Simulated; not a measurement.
# V_Br–H₂ in KBr by PBEsol and r²SCAN

A Br vacancy with two hydrogen atoms (V_Br–H₂) in KBr (Fm3̄m), in a supercell of 54 atoms, run with PBEsol and with r²SCAN, both on PBEsol geometries, the first with 2 × 2 × 2 k-points, the second with 1 × 1 × 1 k-points. Chemical potentials are those of the pure elements in each functional. For Br that is the Br-rich limit. Other conditions shift all charge states alike, by an amount that depends on the compounds of H too. Each panel has its own valence edge at zero. The table lists the levels that lie inside the gap in both.

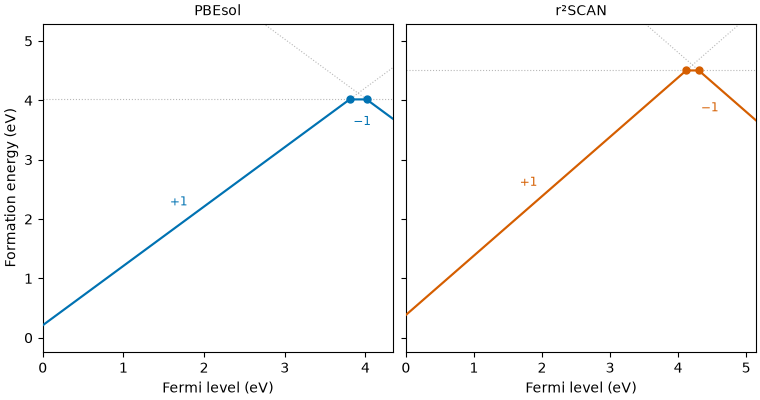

| level above the valence edge (eV) | PBEsol | r²SCAN |
| --- | --- | --- |
| ε(+1/0) | 3.80 | 4.12 |
| ε(0/−1) | 4.01 | 4.30 |
| gap | 4.34 | 5.14 |

The gap opens from 4.34 eV in PBEsol to 5.14 eV in r²SCAN. Through the gap the lowest state goes +1 → 0 → −1 in both. Of the levels inside both gaps, counted from each one's valence edge, ε(+1/0) moves the most, up by 0.31 eV. Under these conditions the neutral defect costs 4.02 eV in PBEsol and 4.50 eV in r²SCAN. The k-points differ too, so differences of a tenth of an eV needn't come from the functional. Charge states from +1 to −1 were run. Dotted lines continue the other charge states.

Unless a measurement is named, the values are calculated.

Wall times in the study that this comes from, which may hold more runs than are used here, all on 4 threads of Arm Neoverse V1, shared host:

| run | level | formula | atoms | charge | k-mesh | cutoff | runs | wall time |
| --- | --- | --- | --- | --- | --- | --- | --- | --- |
| relaxation of atoms | PBEsol | K27H2Br26 | 55 | -1 to +1 | 1×1×1 | 420 eV | 2 | 3.2 to 3.9 min each |
| relaxation of atoms | PBEsol, spin-polarised | K27H2Br26 | 55 | -1 to +1 | 1×1×1 | 420 eV | 3 | 7.7 to 14 min each |
| SCF and bands | PBEsol | KBr | 2 | 0 | 3×3×3 to 6×6×6 | 420 eV | 2 | 0.78 to 1 s each |
| SCF, from a saved state | PBEsol | K27H2Br26 | 55 | -1 to +1 | 2×2×2 | 420 eV | 2 | 2.6 to 2.7 min each |
| SCF, from a saved state | PBEsol, spin-polarised | K27H2Br26 | 55 | 0 | 2×2×2 | 420 eV | 4 | 5.6 to 6.3 min each |
| SCF and fields at the nuclei, from a saved state | PBEsol, spin-polarised | K27H2Br26 | 55 | -1 to +1 | 2×2×2 | 420 eV | 3 | 5.7 to 6.2 min each |
| place-levels (post-processing) | PBEsol | K27H2Br26 | 55 | 0 | – | – | 1 | 0.58 s |
| SCF | r2SCAN | K27H2Br26 | 55 | -1 to +1 | 1×1×1 | 500 eV | 2 | 71 to 77 s each |
| SCF and fields at the nuclei | r2SCAN, spin-polarised | K27H2Br26 | 55 | -1 to +1 | 1×1×1 | 500 eV | 3 | 3.1 to 3.8 min each |
| SCF and bands | r2SCAN | KBr | 2 | 0 | 3×3×3 | 500 eV | 1 | 1.4 s |
| place-levels (post-processing) | r2SCAN | K27H2Br26 | 55 | 0 | – | – | 1 | 0.3 s |

Each time is that of one step. Some steps read the files of earlier runs, which need not all be listed here.
